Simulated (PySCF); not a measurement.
**C₂H₆Be: electronic structure in real space**

For C₂H₆Be, the scripts below analyse its density (charges, bond critical points, surface potential), see where an electron leaves and enters and measure its response to a uniform field.

The runs use PySCF 2.14.0; levels as typed in each script, gas phase, geometry from GFN2-xTB.

**1. The system as given**

SMILES `C[Be]C`, 9 atoms, charge 0, spin multiplicity 1.

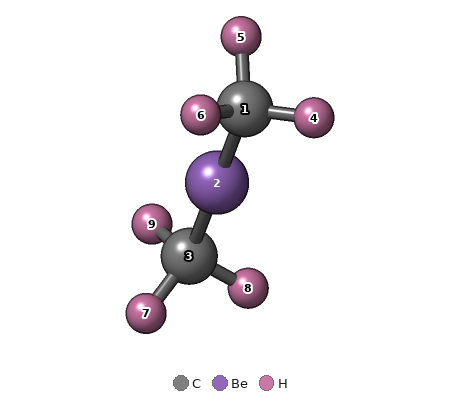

The structure; carbon grey, beryllium purple, hydrogen pink; atoms are numbered from 1 in the order of the file.

Coordinates:

```mol
C2H6Be
  3D, bonds by distance, orders not assigned

  9  8  0  0  0  0  0  0  0  0999 V2000
    1.7249   -0.0002    0.0000 C   0  0
    0.0000    0.0008    0.0000 Be  0  0
   -1.7250   -0.0002    0.0000 C   0  0
    2.1701    0.7579    0.6455 H   0  0
    2.1701   -0.9381    0.3336 H   0  0
    2.1701    0.1801   -0.9792 H   0  0
   -2.1701    0.4684   -0.8785 H   0  0
   -2.1701    0.5265    0.8449 H   0  0
   -2.1701   -0.9950    0.0336 H   0  0
  1  2  8  0
  2  3  8  0
  1  4  8  0
  1  5  8  0
  1  6  8  0
  3  7  8  0
  3  8  8  0
  3  9  8  0
M  END
```

**2. Density, bond paths and surface potential (PBE0/def2-tzvp)**

Contents of input.py:

```python
import numpy as np
from pyscf import gto, scf, dft
from pyscf.scf import atom_ks, atom_hf
from scipy.linalg import block_diag

def solve(mol, dm0=None, hcore=None):
    mf = (dft.UKS if mol.spin else dft.RKS)(mol, xc='pbe0')
    mf.grids.level = 3
    mf = mf.density_fit(auxbasis='def2-universal-jkfit')
    mf.conv_tol, mf.max_cycle = 1e-8, 80
    if hcore is not None:
        mf.get_hcore = lambda *args: hcore
    mf.kernel(dm0)
    if not mf.converged:
        mf = mf.newton().run(mf.mo_coeff, mf.mo_occ, max_cycle=30)
    assert mf.converged, 'SCF not converged'
    return mf

mol = gto.M(atom='''
C      1.72495    -0.00023     0.00001
Be     0.00001     0.00076     0.00001
C     -1.72496    -0.00023     0.00001
H      2.17007     0.75786     0.64551
H      2.17007    -0.93806     0.33356
H      2.17007     0.18006    -0.97917
H     -2.17008     0.46838    -0.87851
H     -2.17007     0.52654     0.84488
H     -2.17008    -0.99504     0.03356
''', basis='def2-tzvp', charge=0, spin=0, verbose=4)
mf = solve(mol)
mf.analyze()
# spherically averaged free atoms, for the promolecule
atm = atom_ks.get_atm_nrks(mol, xc='pbe0')
pro = block_diag(*[(atm[a[0]][2] * atm[a[0]][3]) @ atm[a[0]][2].T for a in mol._atom])
np.savez('result.npz', e=mf.e_tot, c=mf.mo_coeff, occ=mf.mo_occ, eps=mf.mo_energy, pro=pro, dip=mf.dip_moment(verbose=0), s2=mf.spin_square()[0])
```

Started as:

```bash
> OMP_NUM_THREADS=1 python input.py
```

The program printed:

```text
[ENV] PYSCF_TMPDIR <dir>
[ENV] PYSCF_MAX_MEMORY 2200
[INPUT] verbose = 4
[INPUT] num. atoms = 9
[INPUT] num. electrons = 22
[INPUT] charge = 0
[INPUT] spin (= nelec alpha-beta = 2S) = 0
[INPUT] symmetry False subgroup None
[INPUT] Mole.unit = angstrom
[INPUT] Symbol           X                Y                Z      unit          X                Y                Z       unit  Magmom
[INPUT]  1 C      1.724950000000  -0.000230000000   0.000010000000 AA    3.259683078569  -0.000434637009   0.000018897261 Bohr   0.0
[INPUT]  2 Be     0.000010000000   0.000760000000   0.000010000000 AA    0.000018897261   0.001436191855   0.000018897261 Bohr   0.0
[INPUT]  3 C     -1.724960000000  -0.000230000000   0.000010000000 AA   -3.259701975830  -0.000434637009   0.000018897261 Bohr   0.0
[INPUT]  4 H      2.170070000000   0.757860000000   0.645510000000 AA    4.100837971135   1.432147840763   1.219837110668 Bohr   0.0
[INPUT]  5 H      2.170070000000  -0.938060000000   0.333560000000 AA    4.100837971135  -1.772676488410   0.630337046110 Bohr   0.0
[INPUT]  6 H      2.170070000000   0.180060000000  -0.979170000000 AA    4.100837971135   0.340264085989  -1.850363129390 Bohr   0.0
[INPUT]  7 H     -2.170080000000   0.468380000000  -0.878510000000 AA   -4.100856868396   0.885109922224  -1.660143297692 Bohr   0.0
[INPUT]  8 H     -2.170070000000   0.526540000000   0.844880000000 AA   -4.100837971135   0.995016393628   1.596591808123 Bohr   0.0
[INPUT]  9 H     -2.170080000000  -0.995040000000   0.033560000000 AA   -4.100856868396  -1.880353082987   0.063419208740 Bohr   0.0

nuclear repulsion = 50.660922800622
number of shells = 55
number of NR pGTOs = 168
number of NR cGTOs = 117
basis = def2-tzvp
ecp = {}

******** <class 'pyscf.df.df_jk.DFRKS'> ********
method = DFRKS
initial guess = minao
damping factor = 0
level_shift factor = 0
DIIS = <class 'pyscf.scf.diis.CDIIS'>
diis_start_cycle = 1
diis_space = 8
diis_damp = 0
SCF conv_tol = 1e-08
SCF conv_tol_grad = None
SCF max_cycles = 80
direct_scf = False
XC library pyscf.dft.libxc version 7.0.0
    S. Lehtola, C. Steigemann, M. J.T. Oliveira, and M. A.L. Marques.,  SoftwareX 7, 1–5 (2018)
XC functionals = pbe0
    C. Adamo and V. Barone.,  J. Chem. Phys. 110, 6158 (1999)
    M. Ernzerhof and G. E. Scuseria.,  J. Chem. Phys. 110, 5029 (1999)
radial grids:
    Treutler-Ahlrichs [JCP 102, 346 (1995); DOI:10.1063/1.469408] (M4) radial grids

becke partition: Becke, JCP 88, 2547 (1988); DOI:10.1063/1.454033
pruning grids: <function nwchem_prune at 0x78107b78f600>
grids dens level: 3
symmetrized grids: False
atomic radii adjust function: <function treutler_atomic_radii_adjust at 0x78107b78fba0>
small_rho_cutoff = 0
Set gradient conv threshold to 0.0001
Initial guess from minao.
tot grids = 100808
******** <class 'pyscf.df.df.DF'> ********
auxbasis = def2-universal-jkfit
init E= -94.3442268224414
  HOMO = -0.363217938043539  LUMO = -0.0394747226414439  gap/eV = 8.80950
cycle= 1 E= -94.4054388816396  delta_E= -0.0612  |g|= 0.496  |ddm|= 2.09
  HOMO = -0.216910560970321  LUMO = 0.0190693769600259  gap/eV = 6.42134
cycle= 2 E= -94.3887604161268  delta_E= 0.0167  |g|= 0.551  |ddm|= 0.754
  HOMO = -0.299607823231854  LUMO = 0.00320703430051411  gap/eV = 8.24001
cycle= 3 E= -94.4695096013874  delta_E= -0.0807  |g|= 0.00914  |ddm|= 0.381
  HOMO = -0.298704935428251  LUMO = 0.00367763516206843  gap/eV = 8.22825
cycle= 4 E= -94.4695372180287  delta_E= -2.76e-05  |g|= 0.00105  |ddm|= 0.0134
  HOMO = -0.298701422958075  LUMO = 0.00369203890064895  gap/eV = 8.22855
cycle= 5 E= -94.4695375756625  delta_E= -3.58e-07  |g|= 0.000494  |ddm|= 0.0019
  HOMO = -0.298778476859557  LUMO = 0.00367057606749199  gap/eV = 8.23006
cycle= 6 E= -94.4695376558509  delta_E= -8.02e-08  |g|= 5.17e-05  |ddm|= 0.00055
  HOMO = -0.298762273743218  LUMO = 0.00367653124527756  gap/eV = 8.22978
cycle= 7 E= -94.4695376568083  delta_E= -9.57e-10  |g|= 4.28e-06  |ddm|= 6.37e-05
  HOMO = -0.298763267861116  LUMO = 0.00367626530275267  gap/eV = 8.22980
Extra cycle  E= -94.4695376568135  delta_E= -5.23e-12  |g|= 2.55e-06  |ddm|= 1.14e-05
converged SCF energy = -94.4695376568135
**** SCF Summaries ****
Total Energy =                         -94.469537656813543
Nuclear Repulsion Energy =              50.660922800621954
One-electron Energy =                 -225.775764714869069
Two-electron Energy =                   80.645304257433551
Two-electron Coulomb Energy =           96.483876879791211
DFT Exchange-Correlation Energy =      -15.838572622357662
HOMO-LUMO gap [eV] =                     8.229798884630611
**** MO energy ****
MO #1   energy= -10.1791221168876  occ= 2
MO #2   energy= -10.1791197229661  occ= 2
MO #3   energy= -4.03042477232173  occ= 2
MO #4   energy= -0.687596662279632 occ= 2
MO #5   energy= -0.685978356394086 occ= 2
MO #6   energy= -0.391675919017351 occ= 2
MO #7   energy= -0.391619131815174 occ= 2
MO #8   energy= -0.384681549047046 occ= 2
MO #9   energy= -0.384619898340392 occ= 2
MO #10  energy= -0.330246392361241 occ= 2
MO #11  energy= -0.298763267861116 occ= 2
MO #12  energy= 0.00367626530275267 occ= 0
MO #13  energy= 0.0140789533222497 occ= 0
MO #14  energy= 0.0141090846160838 occ= 0
MO #15  energy= 0.0740174393722448 occ= 0
MO #16  energy= 0.11533257424298   occ= 0
MO #17  energy= 0.115368204335623  occ= 0
MO #18  energy= 0.143030216613766  occ= 0
MO #19  energy= 0.143060020729654  occ= 0
MO #20  energy= 0.143091814745388  occ= 0
MO #21  energy= 0.167348701634285  occ= 0
MO #22  energy= 0.229916007165087  occ= 0
MO #23  energy= 0.245899724010339  occ= 0
MO #24  energy= 0.245901325164183  occ= 0
MO #25  energy= 0.261730650476509  occ= 0
MO #26  energy= 0.267667572733711  occ= 0
MO #27  energy= 0.267721394398517  occ= 0
MO #28  energy= 0.308209983607963  occ= 0
MO #29  energy= 0.308327211078033  occ= 0
MO #30  energy= 0.339520820374871  occ= 0
MO #31  energy= 0.39640437126079   occ= 0
MO #32  energy= 0.4221034072151    occ= 0
MO #33  energy= 0.422218662764533  occ= 0
MO #34  energy= 0.427661555844807  occ= 0
MO #35  energy= 0.462814535723242  occ= 0
MO #36  energy= 0.462915754156056  occ= 0
MO #37  energy= 0.485679785886788  occ= 0
MO #38  energy= 0.486423857879925  occ= 0
MO #39  energy= 0.486535010731807  occ= 0
MO #40  energy= 0.555167731324373  occ= 0
MO #41  energy= 0.555399272091843  occ= 0
MO #42  energy= 0.579939709875367  occ= 0
MO #43  energy= 0.656326806065907  occ= 0
MO #44  energy= 0.704261330995942  occ= 0
MO #45  energy= 0.813756412836516  occ= 0
MO #46  energy= 0.813832597729995  occ= 0
MO #47  energy= 0.893854865539025  occ= 0
MO #48  energy= 0.894284819682389  occ= 0
MO #49  energy= 0.962857809328867  occ= 0
MO #50  energy= 1.05231318923779   occ= 0
MO #51  energy= 1.05237473193843   occ= 0
MO #52  energy= 1.08430272944504   occ= 0
MO #53  energy= 1.13211762379487   occ= 0
MO #54  energy= 1.15533702281198   occ= 0
MO #55  energy= 1.15571926769093   occ= 0
MO #56  energy= 1.53331558911861   occ= 0
MO #57  energy= 1.54874136983658   occ= 0
MO #58  energy= 1.54896364966565   occ= 0
MO #59  energy= 1.56772120831618   occ= 0
MO #60  energy= 1.58223518205777   occ= 0
MO #61  energy= 1.58224403898301   occ= 0
MO #62  energy= 1.58519059297461   occ= 0
MO #63  energy= 1.58527136533468   occ= 0
MO #64  energy= 1.85501446683758   occ= 0
...
pop of  2 C 4f+3          0.00100
pop of  3 H 1s            0.87092
pop of  3 H 2s            0.00327
pop of  3 H 3s            0.00205
pop of  3 H 2px           0.00023
pop of  3 H 2py           0.00028
pop of  3 H 2pz           0.00021
pop of  4 H 1s            0.87080
pop of  4 H 2s            0.00328
pop of  4 H 3s            0.00205
pop of  4 H 2px           0.00023
pop of  4 H 2py           0.00040
pop of  4 H 2pz           0.00009
pop of  5 H 1s            0.87089
pop of  5 H 2s            0.00327
pop of  5 H 3s            0.00205
pop of  5 H 2px           0.00023
pop of  5 H 2py           0.00006
pop of  5 H 2pz           0.00043
pop of  6 H 1s            0.87092
pop of  6 H 2s            0.00327
pop of  6 H 3s            0.00205
pop of  6 H 2px           0.00023
pop of  6 H 2py           0.00014
pop of  6 H 2pz           0.00036
pop of  7 H 1s            0.87091
pop of  7 H 2s            0.00327
pop of  7 H 3s            0.00205
pop of  7 H 2px           0.00023
pop of  7 H 2py           0.00016
pop of  7 H 2pz           0.00033
pop of  8 H 1s            0.87080
pop of  8 H 2s            0.00328
pop of  8 H 3s            0.00205
pop of  8 H 2px           0.00023
pop of  8 H 2py           0.00044
pop of  8 H 2pz           0.00005
 ** Mulliken atomic charges  **
charge of    0C =     -0.96534
charge of    1Be =      1.19215
charge of    2C =     -0.96531
charge of    3H =      0.12304
charge of    4H =      0.12315
charge of    5H =      0.12306
charge of    6H =      0.12304
charge of    7H =      0.12305
charge of    8H =      0.12315
Dipole moment(X, Y, Z, Debye):  0.00007,  0.00326,  0.00002
Spherically averaged atomic KS for {'H', 'Be', 'C'}

******** <class 'pyscf.scf.atom_ks.AtomSphAverageRKS'> ********
method = AtomSphAverageRKS
initial guess = vsap
damping factor = 0
level_shift factor = 0
diis_start_cycle = 1
diis_space = 12
SCF conv_tol = 1e-09
SCF conv_tol_grad = None
SCF max_cycles = 50
direct_scf = True
direct_scf_tol = 1e-13
XC library pyscf.dft.libxc version 7.0.0
    S. Lehtola, C. Steigemann, M. J.T. Oliveira, and M. A.L. Marques.,  SoftwareX 7, 1–5 (2018)
XC functionals = pbe0
    C. Adamo and V. Barone.,  J. Chem. Phys. 110, 6158 (1999)
    M. Ernzerhof and G. E. Scuseria.,  J. Chem. Phys. 110, 5029 (1999)
radial grids:
    Treutler-Ahlrichs [JCP 102, 346 (1995); DOI:10.1063/1.469408] (M4) radial grids

becke partition: Becke, JCP 88, 2547 (1988); DOI:10.1063/1.454033
pruning grids: <function nwchem_prune at 0x78107b78f600>
grids dens level: 3
symmetrized grids: False
atomic radii adjust function: <function treutler_atomic_radii_adjust at 0x78107b78fba0>
User specified grid scheme (100, 434)
small_rho_cutoff = 0
Set gradient conv threshold to 3.16228e-05
tot grids = 24752
init E= 13.0266372753268
cycle= 1 E= 12.9964942743655  delta_E= -0.0301  |g|=    0  |ddm|= 0.594
cycle= 2 E= 12.9882903461914  delta_E= -0.0082  |g|=    0  |ddm|= 0.287
cycle= 3 E= 12.9821477123337  delta_E= -0.00614  |g|=    0  |ddm|= 0.145
cycle= 4 E= 12.9818964352847  delta_E= -0.000251  |g|=    0  |ddm|= 0.0495
cycle= 5 E= 12.9817201995927  delta_E= -0.000176  |g|=    0  |ddm|= 0.0248
cycle= 6 E= 12.9817126245242  delta_E= -7.58e-06  |g|=    0  |ddm|= 0.00856
cycle= 7 E= 12.9817073766915  delta_E= -5.25e-06  |g|=    0  |ddm|= 0.00428
cycle= 8 E= 12.9817071486324  delta_E= -2.28e-07  |g|=    0  |ddm|= 0.00148
cycle= 9 E= 12.9817069909789  delta_E= -1.58e-07  |g|=    0  |ddm|= 0.000742
cycle= 10 E= 12.9817069841141  delta_E= -6.86e-09  |g|=    0  |ddm|= 0.000257
cycle= 11 E= 12.9817069793703  delta_E= -4.74e-09  |g|=    0  |ddm|= 0.000129
cycle= 12 E= 12.9817069790745  delta_E= -2.96e-10  |g|=    0  |ddm|= 1.56e-05
Extra cycle  E= 12.9817069790375  delta_E= -3.7e-11  |g|=    0  |ddm|= 1.89e-05
Atomic HF for atom  C  converged. SCF energy = 12.9817069790375

******** <class 'pyscf.scf.atom_ks.AtomSphAverageRKS'> ********
method = AtomSphAverageRKS
initial guess = vsap
damping factor = 0
level_shift factor = 0
diis_start_cycle = 1
diis_space = 12
SCF conv_tol = 1e-09
SCF conv_tol_grad = None
SCF max_cycles = 50
direct_scf = True
direct_scf_tol = 1e-13
XC library pyscf.dft.libxc version 7.0.0
    S. Lehtola, C. Steigemann, M. J.T. Oliveira, and M. A.L. Marques.,  SoftwareX 7, 1–5 (2018)
XC functionals = pbe0
    C. Adamo and V. Barone.,  J. Chem. Phys. 110, 6158 (1999)
    M. Ernzerhof and G. E. Scuseria.,  J. Chem. Phys. 110, 5029 (1999)
radial grids:
    Treutler-Ahlrichs [JCP 102, 346 (1995); DOI:10.1063/1.469408] (M4) radial grids

becke partition: Becke, JCP 88, 2547 (1988); DOI:10.1063/1.454033
pruning grids: <function nwchem_prune at 0x78107b78f600>
grids dens level: 3
symmetrized grids: False
atomic radii adjust function: <function treutler_atomic_radii_adjust at 0x78107b78fba0>
User specified grid scheme (100, 434)
small_rho_cutoff = 0
Set gradient conv threshold to 3.16228e-05
tot grids = 24240
init E= 36.0291748580034
cycle= 1 E= 36.025482911116  delta_E= -0.00369  |g|=    0  |ddm|= 0.183
cycle= 2 E= 36.025430632103  delta_E= -5.23e-05  |g|=    0  |ddm|= 0.033
cycle= 3 E= 36.0254298556059  delta_E= -7.76e-07  |g|=    0  |ddm|= 0.00274
cycle= 4 E= 36.0254298440406  delta_E= -1.16e-08  |g|=    0  |ddm|= 0.000541
cycle= 5 E= 36.025429843868  delta_E= -1.73e-10  |g|=    0  |ddm|= 4.44e-05
Extra cycle  E= 36.0254298438654  delta_E= -2.58e-12  |g|=    0  |ddm|= 8.77e-06
Atomic HF for atom  Be  converged. SCF energy = 36.0254298438654

******** <class 'pyscf.scf.atom_ks.AtomSphAverageRKS'> ********
method = AtomSphAverageRKS
initial guess = vsap
damping factor = 0
level_shift factor = 0
diis_start_cycle = 1
diis_space = 12
SCF conv_tol = 1e-09
SCF conv_tol_grad = None
SCF max_cycles = 50
direct_scf = True
direct_scf_tol = 1e-13
XC library pyscf.dft.libxc version 7.0.0
    S. Lehtola, C. Steigemann, M. J.T. Oliveira, and M. A.L. Marques.,  SoftwareX 7, 1–5 (2018)
XC functionals = pbe0
    C. Adamo and V. Barone.,  J. Chem. Phys. 110, 6158 (1999)
    M. Ernzerhof and G. E. Scuseria.,  J. Chem. Phys. 110, 5029 (1999)
radial grids:
    Treutler-Ahlrichs [JCP 102, 346 (1995); DOI:10.1063/1.469408] (M4) radial grids

becke partition: Becke, JCP 88, 2547 (1988); DOI:10.1063/1.454033
pruning grids: <function nwchem_prune at 0x78107b78f600>
grids dens level: 3
symmetrized grids: False
atomic radii adjust function: <function treutler_atomic_radii_adjust at 0x78107b78fba0>
User specified grid scheme (100, 434)
small_rho_cutoff = 0
Set gradient conv threshold to 3.16228e-05
tot grids = 26240
init E= 50.2361997988755
cycle= 1 E= 50.2255246296274  delta_E= -0.0107  |g|=    0  |ddm|= 0.281
cycle= 2 E= 50.2254666326189  delta_E= -5.8e-05  |g|=    0  |ddm|= 0.0157
cycle= 3 E= 50.2254661908712  delta_E= -4.42e-07  |g|=    0  |ddm|= 0.00174
cycle= 4 E= 50.2254661875997  delta_E= -3.27e-09  |g|=    0  |ddm|= 0.000124
cycle= 5 E= 50.2254661875803  delta_E= -1.94e-11  |g|=    0  |ddm|= 6.32e-06
Extra cycle  E= 50.2254661875752  delta_E= -5.07e-12  |g|=    0  |ddm|= 5.82e-06
Atomic HF for atom  H  converged. SCF energy = 50.2254661875752
```

Wall time 3 s (1 thread of AMD EPYC 9R45 (Zen 5), shared host); peak memory 0.44 GiB.

The free atoms at the end serve only for the promolecule density; their printed energies are not used.

**3. What the saved matrices give**

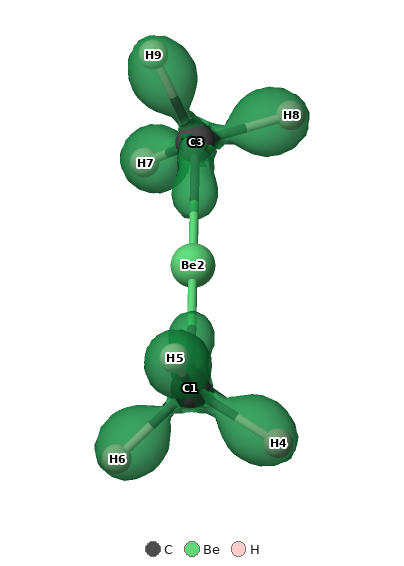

Deformation density (molecule less spherical, spin-averaged free atoms at the same positions), surfaces at ±0.3 e/Å³; green: gain, purple: loss.

*Describe the bonding that the map shows.*

C1–H5, C3–H9, C1–H6, C3–H8 and 2 more like them: +0.64 e/Å³ at the bond critical point (bond length 1.09 Å, Mayer order 0.9). C1–Be2 and Be2–C3: +0.26 e/Å³ at the bond critical point (bond length 1.73 Å, Mayer order 1.0). In all, 2.0 electrons are displaced relative to the promolecule.

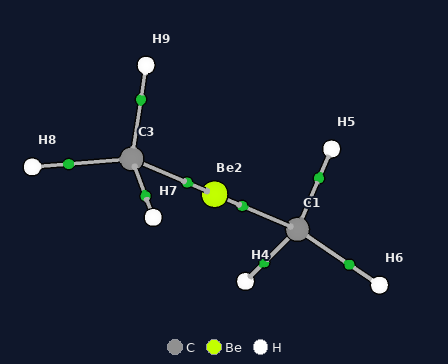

Molecular graph of the electron density (QTAIM): bond paths, bond critical points (green), ring points (magenta, if any); weak paths are dashed.

*How many critical points of each kind are there, and does the count close?*

9 nuclei, 8 bond, 0 ring and 0 cage critical points: 9 − 8 + 0 − 0 = 1, as the Poincaré–Hopf relation requires.

*Tabulate density, Laplacian, ellipticity and energy density at the bond critical points (atomic units).*

```csv
bond,length (Å),ρ (a.u.),∇²ρ (a.u.),ε,H (a.u.)
C1–H5 (×6),1.090,0.268,−0.87,0.03,−0.268
C1–Be2 (×2),1.725,0.093,+0.28,0.00,−0.030
```

*What kind of interaction is C1–H5?*

Shared-shell (covalent): ρ = 0.268, ∇²ρ = −0.87, H = −0.268 a.u.

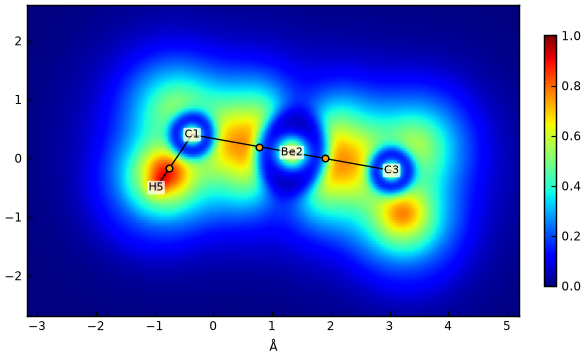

Localised orbital locator (LOL) in the plane of C1, Be2, C3 and H5, with bond paths and bond critical points (dots).

*What values does LOL take at the bond critical points in this plane?*

C1–H5: about 0.87; C1–Be2 and Be2–C3: about 0.35. Values above 0.5 mark slow, localised electrons, as in shared pairs; low values at a critical point mark a polar or closed-shell contact whose critical point lies between the shells.

*Where along C1–Be2 does the critical point lie?*

1.15 Å from C1 and 0.57 Å from Be2.

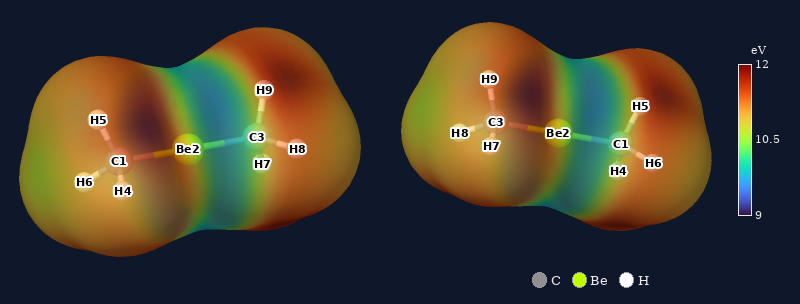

Average local ionisation energy on the surface of electron density 0.001 a.u. (back view left, front view right).

*Locate the minima of the map.*

The lowest local ionisation energy is 9.8 eV, 1.8 Å from Be2, and at symmetry-equivalent points. Further minima include 10.6 eV, about equally far (1.8 Å) from H4, H5 and H6, over C1 (2.0 Å), and at symmetry-equivalent points. For comparison, the highest occupied orbital lies at −8.1 eV.

*What volume does the surface enclose, and what is the dipole moment?*

About 89 Å³; the dipole moment is 0.0 D.

(Part 1 of 3 ends here.)
